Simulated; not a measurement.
## Li_Mg in LiMgVO4 (Cmcm), charge 0

Aim: the structure, spin and electronic states of Li_Mg in LiMgVO4 (Cmcm) with charge 0. The model is a cell of 56 host atoms with 1 Mg taken out and 1 Li put in.

Method: plane-wave PAW DFT, PBEsol and r2SCAN; relaxation and single points of a defect supercell.

### Step 1. The starting structure

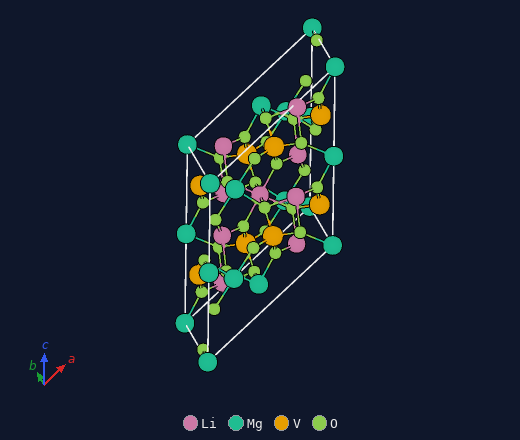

The starting structure, seen slightly off an axis (lithium pink, magnesium teal, vanadium orange, oxygen green). Bonds to atoms that aren't drawn are left out. Some periodic images of atoms are drawn too.

The cell holds 56 atoms: 9 Li, 7 Mg, 8 V and 32 O. Its edges and angles: a = 10.594 Å, b = 8.385 Å, c = 10.248 Å, α = 68.5°, β = 47.4°, γ = 64.1°. It derives from LiMgVO4 (space group Cmcm). Nearest the centre at fractional (0.250, 0.750, 0.750): Li14 at 0.00 Å, O26 at 2.08 Å, O42 at 2.08 Å, O34 at 2.12 Å, O52 at 2.12 Å, O48 at 2.12 Å, O30 at 2.12 Å, Mg9 at 3.11 Å.

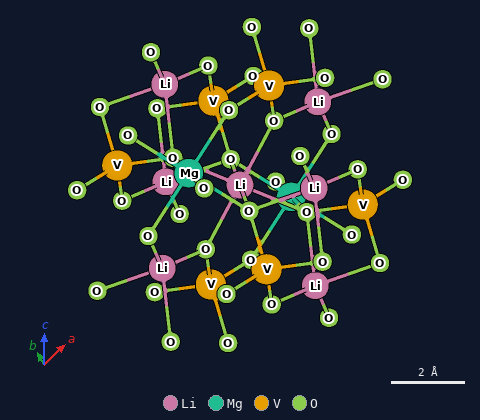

The atoms within 5 Å of the centre.

Known beforehand: the electronic dielectric constant, (3.63, 3.69, 3.60), and the static one, (12.15, 8.58, 7.38), from a response run on this crystal (DFPT, PBEsol) at that run's own cell.

The cell's shortest repeat is 8.4 Å.

Spin is on, and the cell's moment is fixed at 1 μB.

### Step 2. Relaxation, PBEsol

Each atom starts 0.05 Å or so off its site in a random direction: a symmetric start keeps its symmetry, and would miss off-centre moves and Jahn–Teller distortions. Forces are taken at one point at (¼, ¼, ¼). The electron count is odd, so at least one spin is unpaired; this run locks the moment at 1 μB.

File q0_M1.relax/input.yaml:

```yaml
crystal:
  lattice:
    - [0.0, 8.5717248, 6.22503206]
    - [5.61714234, 0.0, 6.22503206]
    - [5.61714234, 8.5717248, 0.0]
  atoms:
    - { symbol: Li, position: [0.4561773, 0.2938227, 0.2061773] }
    - { symbol: Li, position: [0.4561773, 0.2938227, 0.7061773] }
    - { symbol: Li, position: [0.9561773, 0.7938227, 0.2061773] }
    - { symbol: Li, position: [0.9561773, 0.7938227, 0.7061773] }
    - { symbol: Li, position: [0.0438227, 0.2061773, 0.2938227] }
    - { symbol: Li, position: [0.0438227, 0.2061773, 0.7938227] }
    - { symbol: Li, position: [0.5438227, 0.7061773, 0.2938227] }
    - { symbol: Li, position: [0.5438227, 0.7061773, 0.7938227] }
    - { symbol: Mg, position: [0.0, 0.5, 0.0] }
    - { symbol: Mg, position: [0.0, 0.5, 0.5] }
    - { symbol: Mg, position: [0.5, 0.0, 0.0] }
    - { symbol: Mg, position: [0.5, 0.0, 0.5] }
    - { symbol: Mg, position: [0.25, 0.75, 0.25] }
    - { symbol: Li, position: [0.25, 0.75, 0.75] }
    - { symbol: Mg, position: [0.75, 0.25, 0.25] }
    - { symbol: Mg, position: [0.75, 0.25, 0.75] }
    - { symbol: V, position: [0.30234376, 0.44765624, 0.05234376] }
    - { symbol: V, position: [0.30234376, 0.44765624, 0.55234376] }
    - { symbol: V, position: [0.80234376, 0.94765624, 0.05234376] }
    - { symbol: V, position: [0.80234376, 0.94765624, 0.55234376] }
    - { symbol: V, position: [0.19765624, 0.05234376, 0.44765624] }
    - { symbol: V, position: [0.19765624, 0.05234376, 0.94765624] }
    - { symbol: V, position: [0.69765624, 0.55234376, 0.44765624] }
    - { symbol: V, position: [0.69765624, 0.55234376, 0.94765624] }
    - { symbol: O, position: [0.35567399, 0.61446977, 0.38553023] }
    - { symbol: O, position: [0.35567399, 0.61446977, 0.88553023] }
    - { symbol: O, position: [0.85567399, 0.11446977, 0.38553023] }
    - { symbol: O, position: [0.85567399, 0.11446977, 0.88553023] }
    - { symbol: O, position: [0.25754378, 0.99245622, 0.26235582] }
    - { symbol: O, position: [0.25754378, 0.99245622, 0.76235582] }
    - { symbol: O, position: [0.75754378, 0.49245622, 0.26235582] }
    - { symbol: O, position: [0.75754378, 0.49245622, 0.76235582] }
    - { symbol: O, position: [0.24245622, 0.50754378, 0.23764418] }
    - { symbol: O, position: [0.24245622, 0.50754378, 0.73764418] }
    - { symbol: O, position: [0.74245622, 0.00754378, 0.23764418] }
    - { symbol: O, position: [0.74245622, 0.00754378, 0.73764418] }
    - { symbol: O, position: [0.36446977, 0.10567399, 0.39432601] }
    - { symbol: O, position: [0.36446977, 0.10567399, 0.89432601] }
    - { symbol: O, position: [0.86446977, 0.60567399, 0.39432601] }
    - { symbol: O, position: [0.86446977, 0.60567399, 0.89432601] }
    - { symbol: O, position: [0.14432601, 0.88553023, 0.11446977] }
    - { symbol: O, position: [0.14432601, 0.88553023, 0.61446977] }
    - { symbol: O, position: [0.64432601, 0.38553023, 0.11446977] }
    - { symbol: O, position: [0.64432601, 0.38553023, 0.61446977] }
    - { symbol: O, position: [0.48764418, 0.26235582, 0.49245622] }
    - { symbol: O, position: [0.48764418, 0.26235582, 0.99245622] }
    - { symbol: O, position: [0.98764418, 0.76235582, 0.49245622] }
    - { symbol: O, position: [0.98764418, 0.76235582, 0.99245622] }
    - { symbol: O, position: [0.01235582, 0.23764418, 0.00754378] }
    - { symbol: O, position: [0.01235582, 0.23764418, 0.50754378] }
    - { symbol: O, position: [0.51235582, 0.73764418, 0.00754378] }
    - { symbol: O, position: [0.51235582, 0.73764418, 0.50754378] }
    - { symbol: O, position: [0.13553023, 0.39432601, 0.10567399] }
    - { symbol: O, position: [0.13553023, 0.39432601, 0.60567399] }
    - { symbol: O, position: [0.63553023, 0.89432601, 0.10567399] }
    - { symbol: O, position: [0.63553023, 0.89432601, 0.60567399] }
  host:
    repeats: [1, 1, 1]
    atoms:
      - { symbol: Li, position: [0.4561773, 0.2938227, 0.2061773] }
      - { symbol: Li, position: [0.4561773, 0.2938227, 0.7061773] }
      # ... 54 more atoms of the perfect host
basis:
  ecutwfc: 420
  xc_grid: 2
hamiltonian:
  xc: pbesol
kpoints:
  mp_grid: { grid: [1, 1, 1], shift: [0.25, 0.25, 0.25] }
magnetization:
  spin_polarized: true
  initial_magnetization: 1
  spin_locking: { lock_magnetization: hard }
scf:
  occupations: { method: fixed }
  max_iter: 80
output:
  forces: true
  charged_corrections:
    epsilon: [3.63, 3.69, 3.6]
    static_epsilon: [12.15, 8.58, 7.38]
    defect_position: [0.25, 0.75, 0.75]
relax:
  f_tol: 0.02
  max_steps: 80
  random_displacement: { amplitude: 0.05, seed: 6811 }
checkpoint:
  write: "../q0_M1.relax.run"
  compress: false
  write_wavefunctions: true
  write_every: 100000
```

The run is started by

```sh
> dft run input.yaml --threads 4 --pin off --max-ram 7536MiB --backend cpu --events-out ev --progress --plain --runs-dir out
```

Numbers of over 12 decimals in the logs are rounded to 6 here.

The log of the run:

```text
[... repeated set-up lines and file paths are left out, and long positions are rounded to six places ...]
Engine: dft, aarch64-unknown-linux-gnu
Pseudopotentials: kind: paw
Pseudopotential: Li, paw, valence charge 3, recommended cutoff 420 eV (normal), Li.paw
Pseudopotential: Mg, paw, valence charge 10, recommended cutoff 420 eV (normal), Mg.paw
Pseudopotential: V, paw, valence charge 13, recommended cutoff 420 eV (normal), V.paw
Pseudopotential: O, paw, valence charge 6, recommended cutoff 420 eV (normal), O.paw
Functional definition: PBEsol
  exchange = pbesol_x
  correlation = pbesol_c
Crystal: 56 atoms, lattice volume = 599.453 Å³
Basis set: ecut = 420 eV, 11639 PW (Γ), exchange–correlation on 144×120×144 points (8 copies of the dense FFT grid, shifted against one another)
Bands: 253, of which v1, the nominal top of the filled ones, is band 197 counted from 1 (196 counted from 0)
Symmetry: 1 space group operations
k-points: 1
Non-local potential: Li, projectors of the file, l = 0: 3, l = 1: 2, l = 2: 1
Non-local potential: Mg, projectors of the file, l = 0: 3, l = 1: 2, l = 2: 1
Non-local potential: V, projectors of the file, l = 0: 3, l = 1: 2, l = 2: 3, l = 3: 1
Non-local potential: O, projectors of the file, l = 0: 2, l = 1: 2, l = 2: 1
PAW form: soft (Blöchl's): semilocal exchange-correlation on the pseudo side does not see the compensation charge
PAW frozen core: Mg, regenerated for the run's functional, and the local potential with it (the file was generated under x = pbe(κ = 0.804, μ = 0.219515), c = pbe(β = 0.066725))
PAW frozen core: V, regenerated for the run's functional, and the local potential with it (the file was generated under x = pbe(κ = 0.804, μ = 0.219515), c = pbe(β = 0.066725))
PAW frozen core: O, regenerated for the run's functional, and the local potential with it (the file was generated under x = pbe(κ = 0.804, μ = 0.219515), c = pbe(β = 0.066725))
PAW one-centre angular grid: Li, 110 points (default); XC on 64 Gauss nodes
PAW one-centre angular grid: Mg, 110 points (default); XC on 64 Gauss nodes
PAW one-centre angular grid: V, 590 points (default); XC on 64 Gauss nodes
PAW one-centre angular grid: O, 110 points (default); XC on 64 Gauss nodes
Initial density: superposition of atomic densities (chi_scale 0.1, normalization cell, long waves kept (reshape's long-wave potential 0.22 eV rms))
Starting moments: Σ|m| = 1 μB on 56 of 56 sites
Initial wavefunctions: pseudopotential atomic-orbital guess
Functional: x = pbesol(κ = 0.804, μ = 0.123457), c = pbesol(β = 0.046)
SCF iter   1: F=—  HF=-56306.892921 eV  |F-HF|=—  |Δ(HF+E_count)|=         —  Δρ=4.90e-2 (↑4.56e-2 ↓4.90e-2)  dr2=6.45e1  dr2_m=1.08e-1  M=1.000 μB ∫|m|=1.034 μB  β_m=0.30  ethr=3.10e-3  ⟨swp⟩=4.0  Hψ=1272  notcnv=0  defer=100
preconditioner: auto → Resta (q_TF=auto, 2.543 Å⁻¹)  ε∞=5.7  [insulator: Δε(μ)=0.212 eV  Ē_g=11.160 eV  n_scr=174 (ndim 8)  ℏωp=24.2 eV  f_vac=0.000  ε∞_Penn≈5.7]
spin=Collinear: Resta preconditioning applied to the charge; magnetization (m = ρ↑ − ρ↓) channel mixes plain (no charge-response kernel on spin).
SCF iter   2: F=—  HF=-56299.787493 eV  |F-HF|=—  |Δ(HF+E_count)|=    7.11e0  Δρ=2.76e-2 (↑2.75e-2 ↓2.76e-2)  dr2=1.51e1  dr2_m=5.88e-2  M=1.000 μB ∫|m|=1.066 μB  β_m=0.31  ethr=3.10e-3  ⟨swp⟩=3.0  Hψ=857  notcnv=0  defer=100
SCF iter   3: F=—  HF=-56297.961456 eV  |F-HF|=—  |Δ(HF+E_count)|=    1.83e0  Δρ=1.84e-2 (↑1.70e-2 ↓1.84e-2)  dr2=6.65e0  dr2_m=4.31e-2  M=1.000 μB ∫|m|=1.094 μB  β_m=0.43  ethr=3.10e-3  ⟨swp⟩=2.0  Hψ=616  notcnv=0  defer=103
SCF iter   4: F=—  HF=-56297.073614 eV  |F-HF|=—  |Δ(HF+E_count)|=   8.88e-1  Δρ=1.28e-2 (↑6.65e-3 ↓1.28e-2)  dr2=2.18e0  dr2_m=1.08e-1  M=1.000 μB ∫|m|=1.222 μB  β_m=0.42  ethr=1.69e-3  ⟨swp⟩=2.5  Hψ=775  notcnv=0  defer=103
SCF iter   5: F=—  HF=-56296.963119 eV  |F-HF|=—  |Δ(HF+E_count)|=   1.10e-1  Δρ=5.38e-3 (↑3.77e-3 ↓5.38e-3)  dr2=4.49e-1  dr2_m=1.27e-2  M=1.000 μB ∫|m|=1.222 μB  β_m=0.48  ethr=5.54e-4  ⟨swp⟩=2.0  Hψ=550  notcnv=0  defer=98
SCF iter   6: F=—  HF=-56296.982712 eV  |F-HF|=—  |Δ(HF+E_count)|=   1.96e-2  Δρ=2.34e-3 (↑2.24e-3 ↓2.34e-3)  dr2=1.33e-1  dr2_m=1.32e-3  M=1.000 μB ∫|m|=1.252 μB  β_m=0.48  ethr=1.14e-4  ⟨swp⟩=2.5  Hψ=604  notcnv=0  defer=109
SCF iter   7: F=—  HF=-56296.988221 eV  |F-HF|=—  |Δ(HF+E_count)|=   5.51e-3  Δρ=1.27e-3 (↑1.10e-3 ↓1.27e-3)  dr2=3.46e-2  dr2_m=6.24e-4  M=1.000 μB ∫|m|=1.269 μB  β_m=0.52  ethr=3.39e-5  ⟨swp⟩=3.0  Hψ=608  notcnv=0  defer=109
SCF iter   8: F=—  HF=-56296.993370 eV  |F-HF|=—  |Δ(HF+E_count)|=   5.15e-3  Δρ=6.91e-4 (↑5.73e-4 ↓6.91e-4)  dr2=8.66e-3  dr2_m=1.25e-4  M=1.000 μB ∫|m|=1.278 μB  β_m=0.50  ethr=8.79e-6  ⟨swp⟩=3.0  Hψ=607  notcnv=0  defer=109
SCF iter   9: F=—  HF=-56296.995399 eV  |F-HF|=—  |Δ(HF+E_count)|=   2.03e-3  Δρ=4.05e-4 (↑3.23e-4 ↓4.05e-4)  dr2=3.35e-3  dr2_m=5.34e-5  M=1.000 μB ∫|m|=1.283 μB  β_m=0.51  ethr=2.20e-6  ⟨swp⟩=2.5  Hψ=632  notcnv=0  defer=109
SCF iter  10: F=—  HF=-56296.995690 eV  |F-HF|=—  |Δ(HF+E_count)|=   2.91e-4  Δρ=2.58e-4 (↑1.40e-4 ↓2.58e-4)  dr2=8.61e-4  dr2_m=4.52e-5  M=1.000 μB ∫|m|=1.284 μB  β_m=0.47  ethr=8.54e-7  ⟨swp⟩=2.0  Hψ=607  notcnv=0  defer=109
[...]
SCF iter  16: F=-56296.995789 eV  HF=-56296.995790 eV  |F-HF|=2.73e-7  |Δ(HF+E_count)|=   6.15e-8  Δρ=5.37e-6 (↑4.01e-6 ↓5.37e-6)  dr2=6.36e-7  dr2_m=1.50e-8  M=1.000 μB ∫|m|=1.285 μB  ethr=8.86e-10  ⟨swp⟩=2.0  Hψ=907  notcnv=0
SCF 1 converged in 16 iterations: F = -56296.995789 eV  dr2 = 6.36e-7
  greatest PAW one-centre occupation: 1.000 electrons in one spin orbital (limit 2), on the Mg atom at site 11 (counted from 0), in its partial waves of l = 0
relax step   1: F+E_penalty+E_count = -56296.99578941 eV  Δ(F+E_penalty+E_count) = +0.000e0 eV  max|allowed force component| = 3.236e0 eV/Å  Δτ_max = 0.0000 Å  (16 SCF iters, dr2 threshold 1.00e-5 eV, accepted)
[...]
relax step   2: F+E_penalty+E_count = -56297.99638859 eV  Δ(F+E_penalty+E_count) = -1.001e0 eV  max|allowed force component| = 1.662e0 eV/Å  Δτ_max = 0.0639 Å  (9 SCF iters, dr2 threshold 1.00e-4 eV, accepted)
relax step   3: F+E_penalty+E_count = -56298.17557150 eV  Δ(F+E_penalty+E_count) = -1.792e-1 eV  max|allowed force component| = 5.257e-1 eV/Å  Δτ_max = 0.2000 Å  (10 SCF iters, dr2 threshold 1.00e-4 eV, accepted)
relax step   4: F+E_penalty+E_count = -56298.37465953 eV  Δ(F+E_penalty+E_count) = -1.991e-1 eV  max|allowed force component| = 3.317e-1 eV/Å  Δτ_max = 0.2000 Å  (9 SCF iters, dr2 threshold 2.77e-5 eV, accepted)
relax step   5: F+E_penalty+E_count = -56298.41114335 eV  Δ(F+E_penalty+E_count) = -3.648e-2 eV  max|allowed force component| = 5.537e-2 eV/Å  Δτ_max = 0.0548 Å  (10 SCF iters, dr2 threshold 1.10e-5 eV, accepted)
relax step   6: F+E_penalty+E_count = -56298.41249433 eV  Δ(F+E_penalty+E_count) = -1.351e-3 eV  max|allowed force component| = 4.570e-2 eV/Å  Δτ_max = 0.0310 Å  (12 SCF iters, accepted)
[...]
relax step   7: F+E_penalty+E_count = -56298.41415403 eV  Δ(F+E_penalty+E_count) = -1.660e-3 eV  max|allowed force component| = 1.162e-2 eV/Å  Δτ_max = 0.0197 Å  (11 SCF iters, accepted)
NSCF: frozen V_eff on 1 k-points
the band table was solved once a step of the walk had ended and its energy, with any forces and stress, was formed, with the checks that follow a solve (2086 applications of the Hamiltonian). They found nothing against the state; [...]
SCF converged after 11 iterations
Stability checked in part: among states of this total moment the steps that led to this state did not find it unstable. No probe was made; neither looks for a lower state of another moment (fixed_total_moment; see scf.lower_state_search)
Magnetization: 1.0000 μB (197.0000 up, 196.0000 down)
Absolute magnetization: 1.2803 μB (∫|ρ↑−ρ↓|, with the PAW one-centre terms)
Spin contamination: 0.0037 ħ² per cell (⟨S²⟩ above its minimum at these occupations)
Per-site moments (μB) at R_I (Å): [(-0.000152638, 0.790424), (-0.000271233, 0.794589), (-0.000264606, 0.793778), [... 53 left out ...]
Free energy (F): -56298.414154 eV
Harris-Foulkes:  -56298.414154 eV  (|F-HF|=1.31e-8)
Internal energy: -56298.414154 eV  (E = F + TS)
E sigma→0 (E₀):  -56298.414154 eV
Fermi energy:    4.955300 (↑ 4.938531, ↓ 4.955300) eV
--- Per-component energies (eV) ---
  E_band       = -5654.257415
  E_kinetic    = 9031.553411
  E_local      = -35260.223956  (includes V_loc(G=0)·N_el)
  E_nonlocal   = 1525.421845
  E_hartree    = 13364.401674
  E_xc         = -3670.314903
  E_vxc        = -4703.230974  (∫ρ·V_xc dr)
  E_paw        = -15688.233051  (= ΣΔE_a)
  E_vpaw       = -2976.663862  (= ΣTr[D̂ρ^β])
  E_aug_tail   = 0.080979  (compensation charges beyond the density's cutoff)
  E_ewald      = -25603.838835
  E_core_change = 2.738682  (= ΣΔE_core)
  E_smearing   = -0.000000  (= −TS)
  E_closure    = 0.000000  (closes the sum)
  Σ components = -56298.414154   (vs F -56298.414154, Δ=0.00e0)
--- Forces (eV/Å), atoms counted from 1 ---
  atom   1  Li     0.00030532     0.00056095     0.00074562
  atom   2  Li    -0.00041421     0.00195272     0.00009520
  [... 5 atoms left out ...]
  atom   8  Li    -0.00019374     0.00079637     0.00167463
  atom   9  Mg    -0.00030103    -0.00800897     0.00203401
  [... 2 atoms left out ...]
  atom  12  Mg     0.00088707     0.00765243    -0.00597085
  [... 1 atom left out ...]
  atom  14  Li    -0.00085283     0.00252923     0.00057975
  [... 11 atoms left out ...]
  atom  26  O     -0.00045031    -0.00531758     0.00141537
  [... 3 atoms left out ...]
  atom  30  O     -0.00700681    -0.00541753     0.00221087
  [... 3 atoms left out ...]
  atom  34  O      0.00122930    -0.00073793    -0.00086787
  [... 7 atoms left out ...]
  atom  42  O     -0.00180625     0.00024595     0.00591097
  [... 5 atoms left out ...]
  atom  48  O      0.00364320    -0.00129394    -0.00105597
  [... 3 atoms left out ...]
  atom  52  O      0.00124073    -0.00610340     0.00115874
  [... 4 atoms left out ...]
  max |Σ_I F_I| component: 2.67e-5 eV/Å
--- Band table (eV) ---
  k-point 0 ↑: bands = ["-66.9588", "-66.9470", "-66.9240", "-66.8899", [... 245 left out ...] "14.9770", "15.0722", "15.3172", "15.5146"]
  k-point 0 ↓: bands = ["-66.9592", "-66.9473", "-66.9241", "-66.8900", [... 245 left out ...] "14.9897", "15.0860", "15.3319", "15.5262"]
--- Relaxed structure (7 steps of the walk, 7 accepted, 0 SCFs on fresh bases) ---
  F+E_penalty+E_count = -56298.41415403 eV   max|allowed force component| = 1.162e-2 eV/Å
  atoms:
    - { symbol: Li, position: [0.455031, 0.290225, 0.208737] }
    - { symbol: Li, position: [0.452841, 0.294316, 0.707774] }
    [... 5 atoms left out ...]
    - { symbol: Li, position: [0.543923, 0.708236, 0.791919] }
    - { symbol: Mg, position: [0.002950, 0.500344, -0.001402] }
    [... 2 atoms left out ...]
    - { symbol: Mg, position: [0.497380, -0.001932, 0.501458] }
    [... 1 atom left out ...]
    - { symbol: Li, position: [0.250003, 0.749281, 0.750116] }
    [... 11 atoms left out ...]
    - { symbol: O, position: [0.360309, 0.612529, 0.885564] }
    [... 3 atoms left out ...]
    - { symbol: O, position: [0.259233, 1.000757, 0.761478] }
    [... 3 atoms left out ...]
    - { symbol: O, position: [0.241099, 0.497693, 0.738632] }
    [... 7 atoms left out ...]
    - { symbol: O, position: [0.139899, 0.885908, 0.614621] }
    [... 5 atoms left out ...]
    - { symbol: O, position: [0.978521, 0.760090, 1.001931] }
    [... 3 atoms left out ...]
    - { symbol: O, position: [0.521886, 0.738230, 0.498206] }
    [... 4 atoms left out ...]
```

Wall time 2.2 min (4 threads of Arm Neoverse V1, shared host); peak memory 2 GiB.

Relaxation path:

```csv
step,energy less that of the first step (eV),largest force component (eV/Å)
1,0.0000,3.2359
2,-1.0006,1.6616
3,-1.1798,0.5257
4,-1.3789,0.3317
5,-1.4154,0.0554
6,-1.4167,0.0457
7,-1.4184,0.0116
```

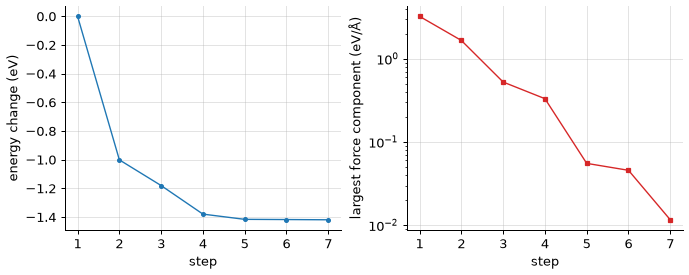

Energy and largest force along the relaxation.

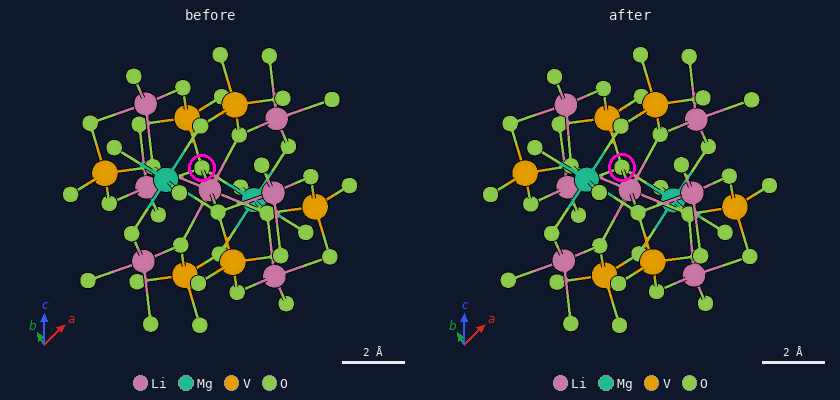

Before and after: the atoms that start within 5 Å of the centre. O30, which moves most, is ringed if it is among them.

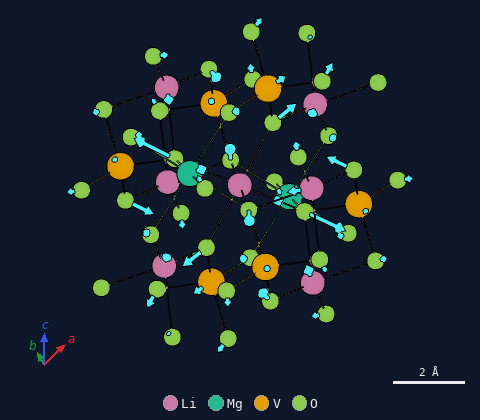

Displacements in the relaxation from the typed sites near the centre, exaggerated, the mean shift taken out; the longest in the cell stands for 0.08 Å.

The atoms that moved most (Å, from the sites as typed, ahead of the random displacement, the mean shift of all atoms taken out):

```csv
atom,dx,dy,dz,length
O30,0.046,0.005,0.066,0.081
O52,-0.045,0.000,0.067,0.081
O48,0.045,0.001,-0.067,0.081
O34,-0.046,-0.005,-0.066,0.080
O28,-0.039,0.003,0.022,0.045
O42,0.007,-0.038,-0.021,0.044
O26,-0.007,0.038,0.021,0.044
O44,0.037,-0.003,-0.022,0.043
```

The largest force component ends at 0.0116 eV/Å, within the tolerance of 0.02 eV/Å. The energy fell by 1.42 eV, counted from the randomly displaced start.

Neighbours of Li14 at the end:

```csv
atom,distance (Å)
O42,2.112
O26,2.113
O48,2.199
O34,2.201
O30,2.201
O52,2.202
Mg9,3.088
Mg12,3.089
```

(Part 1 of 2 ends here.)

[Logs are printed without paths, hosts, clocks, repeated set-up lines and the standing remarks that a program may print on its own settings, such as how far it seeks lower states.]

[Hosts, paths, dates, database ids (printed as entryN), source tags and the programs' standing remarks are cut or masked in the printed files.]

[A defect's name tells the site on which it was built; relaxed atoms can leave that site.]

[For some hosts the program warned that the k-mesh of the response run may be too coarse for force constants and the static dielectric constant; such warnings are not shown here.]
